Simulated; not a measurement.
# Charge state −1 of Si_O in ZrO2 (P2_1/c)

How does the lattice of ZrO2 (P2_1/c) respond to Si_O at charge −1, and which states lie at the filling edge? The model is a cell of 96 host atoms with 1 O taken out and 1 Si put in.

Calculated with an electronic-structure code; plane-wave PAW DFT, r2SCAN; relaxation and single points of a defect supercell at fixed charge in a uniform background.

## (1) The structure

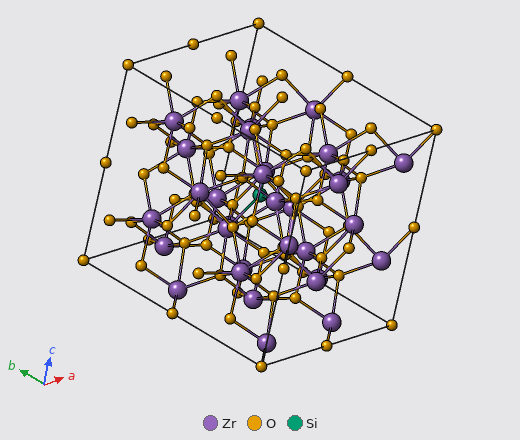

Start, viewed from a free direction; zirconium purple, oxygen orange, silicon teal. Bonds to atoms that aren't drawn are left out. Some periodic images of atoms are drawn too.

The cell holds 96 atoms: 32 Zr, 63 O and 1 Si. Its edges and angles: a = 10.304 Å, b = 10.454 Å, c = 10.658 Å, α = 90.0°, β = 99.4°, γ = 90.0°. It derives from ZrO2 (space group P2_1/c). Nearest the centre at fractional (0.465, 0.417, 0.578): Si24 at 0.00 Å, Zr14 at 2.05 Å, Zr88 at 2.07 Å, Zr1 at 2.16 Å, O10 at 2.55 Å, O77 at 2.58 Å, O23 at 2.80 Å, O11 at 2.80 Å. The cell carries charge −1.

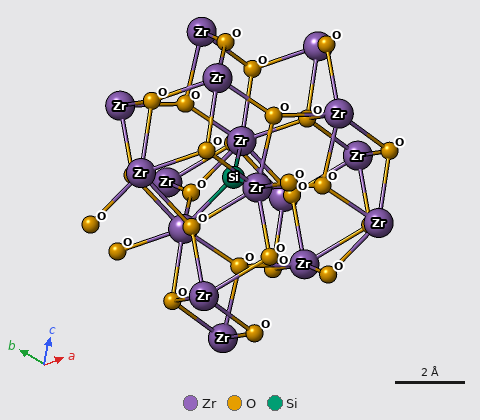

The atoms within 5 Å of the centre.

Screening for the image-charge correction: ε∞ = principal values (4.99, 5.46, 5.48), ε0 = principal values (17.55, 22.75, 24.92), computed on the host (DFPT, PBEsol, on the r2SCAN cell), and a cell off the functional's own equilibrium shifts the ionic part.

The cell's shortest repeat is 10.3 Å.

The run is spin-polarised, with the moment locked to 1 μB.

## (2) Relaxation, r2SCAN

Each atom starts 0.05 Å or so off its site in a random direction. Forces are taken at one point at (¼, ¼, ¼). The cell holds 1 electron more than the neutral one, with a uniform background that keeps it neutral on the whole. The electron count is odd, so at least one spin is unpaired; this run locks the moment at 1 μB.

qm1_M1.relax/input.yaml

```yaml
crystal:
  lattice:
    - [5.15224356, 0.0, 0.00176417]
    - [0.0, 5.22701853, 0.0]
    - [-0.87177064, 0.0, 5.25741753]
  atoms:
    - { symbol: Zr, position: [0.7238563, 0.95788826, 0.79024022] }
    - { symbol: Zr, position: [0.7238563, 0.54211174, 0.29024022] }
    - { symbol: Zr, position: [0.2761437, 0.45788826, 0.70975978] }
    - { symbol: Zr, position: [0.2761437, 0.04211174, 0.20975978] }
    - { symbol: O, position: [0.06920479, 0.16631108, 0.84402479] }
    - { symbol: O, position: [0.06920479, 0.33368892, 0.34402479] }
    - { symbol: O, position: [0.55039684, 0.25737204, 0.0220931] }
    - { symbol: O, position: [0.44960316, 0.75737204, 0.4779069] }
    - { symbol: O, position: [0.55039684, 0.24262796, 0.5220931] }
    - { symbol: O, position: [0.44960316, 0.74262796, 0.9779069] }
    - { symbol: O, position: [0.93079521, 0.66631108, 0.65597521] }
    - { symbol: O, position: [0.93079521, 0.83368892, 0.15597521] }
  supercell: [2, 2, 2]
  defects: [{ substitution: { at: 23, symbol: Si } }]
total_charge: -1
basis:
  ecutwfc: 500
  xc_grid: 2
hamiltonian:
  xc: r2scan
  pseudopotentials: { kind: paw, paw: { folder: soft_1 } }
kpoints:
  mp_grid: { grid: [1, 1, 1], shift: [0.25, 0.25, 0.25] }
magnetization:
  spin_polarized: true
  initial_magnetization: 1
  spin_locking: { lock_magnetization: hard }
scf:
  occupations: { method: fixed }
  max_iter: 60
output:
  forces: true
  charged_corrections:
    epsilon: [[5.41, 0.0, 0.17], [0.0, 5.46, 0.0], [0.17, 0.0, 5.06]]
    static_epsilon: [[24.57, 0.0, 1.56], [0.0, 22.75, 0.0], [1.56, 0.0, 17.9]]
relax:
  f_tol: 0.02
  max_steps: 80
  random_displacement: { amplitude: 0.05, seed: 2973 }
checkpoint:
  write: "../qm1_M1.relax.run"
  compress: false
  write_wavefunctions: true
  write_every: 100000
```

Command:

```
dft run input.yaml --threads 4 --pin off --max-ram 15073MiB --backend cpu --events-out ev --progress --plain --runs-dir out
```

Numbers of over 12 decimals in the logs are rounded to 6 here.

Log:

```text
[... repeated set-up lines and file paths are left out, and long positions are rounded to six places ...]
Warning: This run holds its total moment fixed (magnetization.spin_locking.lock_magnetization: hard) and mixes its density by anderson or broyden (scf.mixing.algorithm, typed or taken by auto). [...]
Engine: dft, aarch64-unknown-linux-gnu
Pseudopotentials: kind: paw
Pseudopotential: Zr, paw, valence charge 12, recommended cutoff 500 eV (meta_gga), soft_1/Zr.paw
Pseudopotential: O, paw, valence charge 6, recommended cutoff 500 eV (meta_gga), soft_1/O.paw
Pseudopotential: Si, paw, valence charge 4, recommended cutoff 500 eV (meta_gga), soft_1/Si.paw
Functional definition: r2SCAN
  parameter k0 = 0.174
  parameter k1 = 0.065
  parameter a1 = 4.9479
  exchange = r2scan_x(k0 = k0, k1 = k1, a1 = a1)
  correlation = r2scan_c
Crystal: 96 atoms, lattice volume = 1132.759 Å³
Basis set: ecut = 500 eV, 28759 PW (Γ), exchange–correlation on 160×160×160 points (8 copies of the dense FFT grid, shifted against one another)
Bands: 480, of which v1, the nominal top of the filled ones, is band 384 counted from 1 (383 counted from 0)
Symmetry: 1 space group operations
k-points: 1
Non-local potential: Zr, projectors of the file, l = 0: 3, l = 1: 2, l = 2: 2, l = 3: 1
Non-local potential: O, projectors of the file, l = 0: 2, l = 1: 2, l = 2: 1
Non-local potential: Si, projectors of the file, l = 0: 2, l = 1: 2, l = 2: 1
PAW form: soft (Blöchl's): semilocal exchange-correlation on the pseudo side does not see the compensation charge
PAW frozen core: Zr, regenerated for the run's functional (the file was generated under x = pbe(κ = 0.804, μ = 0.219515), c = pbe(β = 0.066725))
PAW frozen core: O, regenerated for the run's functional (the file was generated under x = pbe(κ = 0.804, μ = 0.219515), c = pbe(β = 0.066725))
PAW frozen core: Si, regenerated for the run's functional (the file was generated under x = pbe(κ = 0.804, μ = 0.219515), c = pbe(β = 0.066725))
PAW one-centre angular grid: Zr, 590 points (default); XC on 160 Gauss nodes
PAW one-centre angular grid: O, 302 points (default); XC on 160 Gauss nodes
PAW one-centre angular grid: Si, 302 points (default); XC on 160 Gauss nodes
Initial density: superposition of atomic densities (chi_scale 0.1, normalization cell, long waves kept (reshape's long-wave potential 0.44 eV rms))
Starting moments: Σ|m| = 1 μB on 96 of 96 sites
Initial wavefunctions: pseudopotential atomic-orbital guess
Functional: x = r2scan, c = r2scan; τ floored in thin density (d = 2e-4 eV/Å³)
SCF iter   1: F=—  HF=-170868.840197 eV  |F-HF|=—  |Δ(HF+E_count)|=         —  Δρ=3.20e-2 (↑3.18e-2 ↓3.20e-2)  dr2=9.38e1  dr2_τ=2.02e0  dr2_m=7.54e-2  M=1.000 μB ∫|m|=1.073 μB  β_m=1.20  ethr=3.10e-3  ⟨swp⟩=5.0  Hψ=3178  notcnv=0  defer=186
preconditioner: auto → Resta (q_TF=auto, 2.557 Å⁻¹)  ε∞=3.8  [insulator: Δε(μ)=0.134 eV  Ē_g=17.454 eV  n_scr=316 (ndim 8)  ℏωp=29.1 eV  f_vac=0.000  ε∞_Penn≈3.8]
spin=Collinear: Resta preconditioning applied to the charge; magnetization (m = ρ↑ − ρ↓) channel mixes plain (no charge-response kernel on spin).
SCF iter   2: F=—  HF=-170861.948226 eV  |F-HF|=—  |Δ(HF+E_count)|=    6.89e0  Δρ=2.26e-2 (↑2.26e-2 ↓2.22e-2)  dr2=2.92e1  dr2_τ=2.74e-1  dr2_m=1.75e-1  M=1.000 μB ∫|m|=1.355 μB  β_m=1.20  ethr=3.10e-3  ⟨swp⟩=3.5  Hψ=1427  notcnv=0  defer=186  κ⁻¹=1.0e0(r=1)
SCF iter   3: F=—  HF=-170863.357669 eV  |F-HF|=—  |Δ(HF+E_count)|=    1.41e0  Δρ=1.38e-2 (↑1.31e-2 ↓1.38e-2)  dr2=6.75e0  dr2_τ=1.12e-1  dr2_m=1.04e-1  M=1.000 μB ∫|m|=1.381 μB  β_m=1.20  ethr=3.10e-3  ⟨swp⟩=4.0  Hψ=1429  notcnv=0  defer=188  κ⁻¹=1.1e-1(r=2)
SCF iter   4: F=—  HF=-170864.071888 eV  |F-HF|=—  |Δ(HF+E_count)|=   7.14e-1  Δρ=7.67e-3 (↑7.64e-3 ↓7.67e-3)  dr2=1.98e0  dr2_τ=3.10e-2  dr2_m=6.34e-3  M=1.000 μB ∫|m|=1.293 μB  β_m=1.20  ethr=8.80e-4  ⟨swp⟩=3.0  Hψ=1418  notcnv=0  defer=187  κ⁻¹=2.1e-2(r=3)
SCF iter   5: F=—  HF=-170864.215672 eV  |F-HF|=—  |Δ(HF+E_count)|=   1.44e-1  Δρ=2.61e-3 (↑2.47e-3 ↓2.61e-3)  dr2=3.51e-1  dr2_τ=4.47e-3  dr2_m=2.33e-3  M=1.000 μB ∫|m|=1.263 μB  β_m=1.20  ethr=2.59e-4  ⟨swp⟩=2.5  Hψ=1492  notcnv=0  defer=188  κ⁻¹=5.6e-3(r=4)
SCF iter   6: F=—  HF=-170864.223831 eV  |F-HF|=—  |Δ(HF+E_count)|=   8.16e-3  Δρ=1.55e-3 (↑1.36e-3 ↓1.55e-3)  dr2=9.94e-2  dr2_τ=9.67e-4  dr2_m=1.74e-3  M=1.000 μB ∫|m|=1.225 μB  β_m=1.20  ethr=4.57e-5  ⟨swp⟩=3.0  Hψ=1313  notcnv=0  defer=189  κ⁻¹=1.0e-3(r=5)
SCF iter   7: F=—  HF=-170864.231649 eV  |F-HF|=—  |Δ(HF+E_count)|=   7.82e-3  Δρ=6.71e-4 (↑6.71e-4 ↓6.67e-4)  dr2=1.41e-2  dr2_τ=2.38e-4  dr2_m=2.04e-4  M=1.000 μB ∫|m|=1.212 μB  β_m=1.20  ethr=1.30e-5  ⟨swp⟩=4.0  Hψ=1690  notcnv=0  defer=189  κ⁻¹=1.9e-4(r=6)
SCF iter   8: F=—  HF=-170864.235591 eV  |F-HF|=—  |Δ(HF+E_count)|=   3.94e-3  Δρ=3.79e-4 (↑3.79e-4 ↓3.69e-4)  dr2=5.13e-3  dr2_τ=8.63e-5  dr2_m=4.42e-5  M=1.000 μB ∫|m|=1.207 μB  β_m=1.20  ethr=1.84e-6  ⟨swp⟩=2.0  Hψ=1412  notcnv=0  defer=189  κ⁻¹=4.4e-5(r=7)
SCF iter   9: F=—  HF=-170864.235292 eV  |F-HF|=—  |Δ(HF+E_count)|=   2.98e-4  Δρ=1.36e-4 (↑1.32e-4 ↓1.36e-4)  dr2=6.70e-4  dr2_τ=1.13e-5  dr2_m=5.05e-6  M=1.000 μB ∫|m|=1.206 μB  β_m=1.20  ethr=6.69e-7  ⟨swp⟩=2.5  Hψ=1490  notcnv=0  defer=189  κ⁻¹=6.3e-6(r=8)
SCF iter  10: F=—  HF=-170864.235495 eV  |F-HF|=—  |Δ(HF+E_count)|=   2.03e-4  Δρ=7.77e-5 (↑7.77e-5 ↓7.36e-5)  dr2=1.95e-4  dr2_τ=3.09e-6  dr2_m=8.57e-7  M=1.000 μB ∫|m|=1.206 μB  β_m=1.20  ethr=8.74e-8  ⟨swp⟩=2.5  Hψ=1396  notcnv=0  defer=189  κ⁻¹=5.5e-6(r=8)
SCF iter  11: F=—  HF=-170864.235555 eV  |F-HF|=—  |Δ(HF+E_count)|=   5.99e-5  Δρ=3.05e-5 (↑3.05e-5 ↓2.78e-5)  dr2=2.64e-5  dr2_τ=6.20e-7  dr2_m=3.83e-7  M=1.000 μB ∫|m|=1.207 μB  β_m=1.20  ethr=2.54e-8  ⟨swp⟩=2.0  Hψ=1487  notcnv=0  defer=189  κ⁻¹=5.9e-6(r=8)
SCF iter  12: F=-170864.235567 eV  HF=-170864.235565 eV  |F-HF|=1.87e-6  |Δ(HF+E_count)|=   1.05e-5  Δρ=1.20e-5 (↑1.20e-5 ↓1.20e-5)  dr2=4.28e-6  dr2_τ=1.08e-7  dr2_m=5.70e-8  M=1.000 μB ∫|m|=1.207 μB  ethr=1.30e-9  ⟨swp⟩=4.0  Hψ=2887  notcnv=0
SCF 1 converged in 12 iterations: F = -170864.235567 eV  dr2 = 4.28e-6
  greatest PAW one-centre occupation: 1.006 electrons in one spin orbital (limit 2), on the Zr atom at site 87 (counted from 0), in its partial waves of l = 0
relax step   1: F+E_penalty+E_count = -170864.23556736 eV  Δ(F+E_penalty+E_count) = +0.000e0 eV  max|allowed force component| = 1.002e1 eV/Å  Δτ_max = 0.0000 Å  (12 SCF iters, dr2 threshold 1.00e-5 eV, accepted)
[... the SCF cycles and remarks between the steps are left out from here to the last step ...]
[...]
SCF iter   2: F=—  HF=-170873.427757 eV  |F-HF|=—  |Δ(HF+E_count)|=   1.83e-3  Δρ=1.25e-4 (↑1.14e-4 ↓1.25e-4)  dr2=5.65e-4  dr2_τ=7.56e-6  dr2_m=2.83e-6  M=1.000 μB ∫|m|=1.197 μB  β_m=1.20  ethr=1.55e-7  ⟨swp⟩=2.5  Hψ=1746  notcnv=0  defer=189  κ⁻¹=1.0e0(r=1)
SCF iter   3: F=—  HF=-170873.427739 eV  |F-HF|=—  |Δ(HF+E_count)|=   1.76e-5  Δρ=7.85e-5 (↑7.47e-5 ↓7.85e-5)  dr2=2.19e-4  dr2_τ=2.83e-6  dr2_m=2.65e-7  M=1.000 μB ∫|m|=1.197 μB  β_m=1.20  ethr=7.36e-8  ⟨swp⟩=2.5  Hψ=1302  notcnv=0  defer=178  κ⁻¹=2.4e-2(r=2)
SCF iter   4: F=—  HF=-170873.427759 eV  |F-HF|=—  |Δ(HF+E_count)|=   1.97e-5  Δρ=3.31e-5 (↑3.31e-5 ↓3.05e-5)  dr2=3.68e-5  dr2_τ=4.76e-7  dr2_m=2.13e-7  M=1.000 μB ∫|m|=1.197 μB  β_m=1.20  ethr=2.85e-8  ⟨swp⟩=3.0  Hψ=1498  notcnv=0  defer=178  κ⁻¹=2.3e-3(r=3)
SCF iter   5: F=—  HF=-170873.425963 eV  |F-HF|=—  |Δ(HF+E_count)|=   1.80e-3  Δρ=1.11e-5 (↑1.11e-5 ↓1.04e-5)  dr2=4.88e-6  dr2_τ=6.15e-8  dr2_m=4.94e-8  M=1.000 μB ∫|m|=1.197 μB  β_m=1.20  ethr=4.80e-9  ⟨swp⟩=3.0  Hψ=1305  notcnv=0  defer=178  κ⁻¹=2.9e-4(r=4)
SCF iter   6: F=—  HF=-170873.425963 eV  |F-HF|=—  |Δ(HF+E_count)|=   8.48e-7  Δρ=5.91e-6 (↑5.63e-6 ↓5.91e-6)  dr2=1.23e-6  dr2_τ=1.82e-8  dr2_m=1.22e-8  M=1.000 μB ∫|m|=1.197 μB  β_m=1.20  ethr=6.37e-10  ⟨swp⟩=3.0  Hψ=1685  notcnv=0  defer=178  κ⁻¹=1.3e-4(r=5)
SCF iter   7: F=—  HF=-170873.425964 eV  |F-HF|=—  |Δ(HF+E_count)|=   4.63e-7  Δρ=2.75e-6 (↑2.75e-6 ↓2.53e-6)  dr2=2.30e-7  dr2_τ=3.75e-9  dr2_m=4.14e-9  M=1.000 μB ∫|m|=1.197 μB  β_m=1.20  ethr=1.60e-10  ⟨swp⟩=3.0  Hψ=1312  notcnv=0  defer=178  κ⁻¹=1.9e-5(r=6)
SCF iter   8: F=-170873.425964 eV  HF=-170873.425964 eV  |F-HF|=2.40e-8  |Δ(HF+E_count)|=   1.49e-7  Δρ=1.41e-6 (↑1.41e-6 ↓1.39e-6)  dr2=6.68e-8  dr2_τ=9.38e-10  dr2_m=4.75e-10  M=1.000 μB ∫|m|=1.197 μB  ethr=1.30e-11  ⟨swp⟩=5.0  Hψ=2886  notcnv=0
SCF 14 converged in 8 iterations: F = -170873.425964 eV  dr2 = 6.68e-8
relax step  14: F+E_penalty+E_count = -170873.42596400 eV  Δ(F+E_penalty+E_count) = -4.577e-4 eV  max|allowed force component| = 1.827e-2 eV/Å  Δτ_max = 0.0142 Å  (8 SCF iters, accepted)
NSCF: frozen V_eff on 1 k-points
the band table was solved once a step of the walk had ended and its energy, with any forces and stress, was formed, with the checks that follow a solve (3948 applications of the Hamiltonian). They found nothing against the state; [...]
iter 1 solved again at ethr=8.72e-12 eV; its pass at ethr=3.10e-3 eV (dr2=6.69e-8 eV) is discarded
SCF iter   1: F=—  HF=-170873.425964 eV  |F-HF|=—  |Δ(HF+E_count)|=         —  Δρ=1.41e-6 (↑1.41e-6 ↓1.39e-6)  dr2=6.68e-8  dr2_τ=9.38e-10  dr2_m=4.75e-10  M=1.000 μB ∫|m|=1.197 μB  β_m=1.20  ethr=8.72e-12  ⟨swp⟩=1.0  Hψ=2660  notcnv=0
SCF iter   2: F=-170873.425964 eV  HF=-170873.425964 eV  |F-HF|=1.73e-8  |Δ(HF+E_count)|=   1.40e-8  Δρ=1.06e-6 (↑1.06e-6 ↓1.04e-6)  dr2=3.94e-8  dr2_τ=5.26e-10  dr2_m=3.35e-11  M=1.000 μB ∫|m|=1.197 μB  ethr=8.70e-12  ⟨swp⟩=3.0  Hψ=2446  notcnv=0
SCF 15 converged in 2 iterations: F = -170873.425964 eV  dr2 = 3.94e-8
NSCF: frozen V_eff on 1 k-points
the band table was solved once a step of the walk had ended and its energy, with any forces and stress, was formed, with the checks that follow a solve (2678 applications of the Hamiltonian). They found nothing against the state; [...]
SCF converged after 2 iterations
Stability not checked: this state was not tested for a lower state beside it, because the mixer in use, unlike msr1, does not test its closes by its own steps (another_mixer; see scf.mixing.algorithm and scf.lower_state_search)
Magnetization: 1.0000 μB (384.0000 up, 383.0000 down)
Absolute magnetization: 1.2076 μB (∫|ρ↑−ρ↓|, with the PAW one-centre terms)
Spin contamination: 0.0116 ħ² per cell (⟨S²⟩ above its minimum at these occupations)
Per-site moments (μB) at R_I (Å): [(0.016122, 0.846664), (0.000305877, 0.844447), (-0.000271911, 0.852357), [... 93 left out ...]
Free energy (F): -170873.425964 eV
Harris-Foulkes:  -170873.425964 eV  (|F-HF|=1.73e-8)
Internal energy: -170873.425964 eV  (E = F + TS)
E sigma→0 (E₀):  -170873.425964 eV
Fermi energy:    12.986008 (↑ 12.986008, ↓ 12.860133) eV
--- Per-component energies (eV) ---
  E_band       = -3538.357491
  E_kinetic    = 20942.208763
  E_local      = -39767.541290  (includes V_loc(G=0)·N_el)
  E_nonlocal   = 5578.089844
  E_hartree    = 13931.751155
  E_xc         = -9381.344795
  E_vxc        = -13080.864355  (∫ρ·V_xc dr)
  E_paw        = -106276.868291  (= ΣΔE_a)
  E_vpaw       = -5870.889763  (= ΣTr[D̂ρ^β])
  E_aug_tail   = 0.016815  (compensation charges beyond the density's cutoff)
  E_vtau       = 797.120147  (kinetic-family band-sum trace: ∫τ·v_τ [+ j·A + Jᵃ·Aᵃ] dr)
  E_ewald      = -55892.377703
  E_core_change = -7.360462  (= ΣΔE_core)
  E_smearing   = -0.000000  (= −TS)
  E_closure    = 0.000000  (closes the sum)
  E_deformation_potential = -20.265203  (in the stress; not in F)
  Σ components = -170873.425964   (vs F -170873.425964, Δ=0.00e0)
--- Forces (eV/Å), atoms counted from 1 ---
  atom   1  Zr     0.00562295     0.00472045     0.00244368
  atom   2  Zr    -0.00624698     0.00415109     0.00287792
  [... 7 atoms left out ...]
  atom  10  O      0.00102416    -0.00137489     0.00925949
  atom  11  O     -0.00251748     0.00211578    -0.00197308
  [... 2 atoms left out ...]
  atom  14  Zr    -0.00987927     0.01185888    -0.00247547
  [... 8 atoms left out ...]
  atom  23  O     -0.00504801     0.00178102     0.00227765
  atom  24  Si    -0.00721665     0.00541205    -0.00234804
  [... 41 atoms left out ...]
  atom  66  O      0.00694071    -0.00749159     0.00229810
  [... 10 atoms left out ...]
  atom  77  O     -0.00626626    -0.00089740    -0.00034438
  [... 10 atoms left out ...]
  atom  88  Zr     0.00783503     0.00534465     0.00262203
  [... 1 atom left out ...]
  atom  90  O      0.00581919    -0.01570016     0.00039329
  [... 6 atoms left out ...]
  max |Σ_I F_I| component: 7.73e-4 eV/Å
--- Charged-cell corrections in eV (Makov–Payne, q = -1.000 e, ε = [[24.570, 0.000, 1.560], [0.000, 22.750, 0.000], [1.560, 0.000, 17.900]]) ---
  F (periodic)     = -170873.425964  (uncorrected; the corrections below are reported, never added to it)
  E_corr1          = +0.090423  (monopole, q²α_M/2ε̄L, of the cell on which ε is isotropic)
  F Makov-Payne    = -170873.335541  (F + E_corr1; no measured alignment; for a localised charge, not one spread in a band: unchecked)
  no potential alignment in this run, which stands beside a crystal: run the host's input off dft write-host-input, and read the two finished runs by dft place-levels (neither reads a slab, a wire or a sheet, whose cell leaves a vacuum)
--- Band table (eV) ---
  k-point 0 ↑: bands = ["-38.9742", "-38.9496", "-38.9265", "-38.9209", [... 472 left out ...] "17.5447", "17.5979", "17.6196", "17.6593"]
  k-point 0 ↓: bands = ["-38.9736", "-38.9506", "-38.9252", "-38.9193", [... 472 left out ...] "17.5589", "17.6114", "17.6334", "17.6828"]
--- Relaxed structure (14 steps of the walk, 14 accepted, 0 SCFs on fresh bases) ---
  F+E_penalty+E_count = -170873.42596400 eV   max|allowed force component| = 1.827e-2 eV/Å
  atoms:
    - { symbol: Zr, position: [0.365665, 0.481633, 0.394551] }
    - { symbol: Zr, position: [0.362673, 0.272609, 0.142720] }
    [... 7 atoms left out ...]
    - { symbol: O, position: [0.221583, 0.365529, 0.485318] }
    - { symbol: O, position: [0.465131, 0.329795, 0.333408] }
    [... 2 atoms left out ...]
    - { symbol: Zr, position: [0.345568, 0.257977, 0.649791] }
    [... 8 atoms left out ...]
    - { symbol: O, position: [0.449221, 0.302382, 0.854901] }
    - { symbol: Si, position: [0.447756, 0.475589, 0.654965] }
    [... 41 atoms left out ...]
    - { symbol: O, position: [0.532217, 0.174639, 0.667733] }
    [... 10 atoms left out ...]
    - { symbol: O, position: [0.544954, 0.574836, 0.417915] }
    [... 10 atoms left out ...]
    - { symbol: Zr, position: [0.666263, 0.520690, 0.602554] }
    [... 1 atom left out ...]
    - { symbol: O, position: [0.545133, 0.687690, 0.660353] }
    [... 6 atoms left out ...]
```

Run time: 22 min. Hardware: 4 threads of Arm Neoverse V2, shared host; peak memory 7.7 GiB.

(Part 1 of 2 ends here.)

[Logs are printed without paths, hosts, clocks, repeated set-up lines and the standing remarks that a program may print on its own settings, such as how far it seeks lower states.]

[Hosts, paths, dates, database ids (printed as entryN), source tags and the programs' standing remarks are cut or masked in the printed files.]

[A defect's name tells the site on which it was built; relaxed atoms can leave that site.]

[For some hosts the program warned that the k-mesh of the response run may be too coarse for force constants and the static dielectric constant; such warnings are not shown here.]
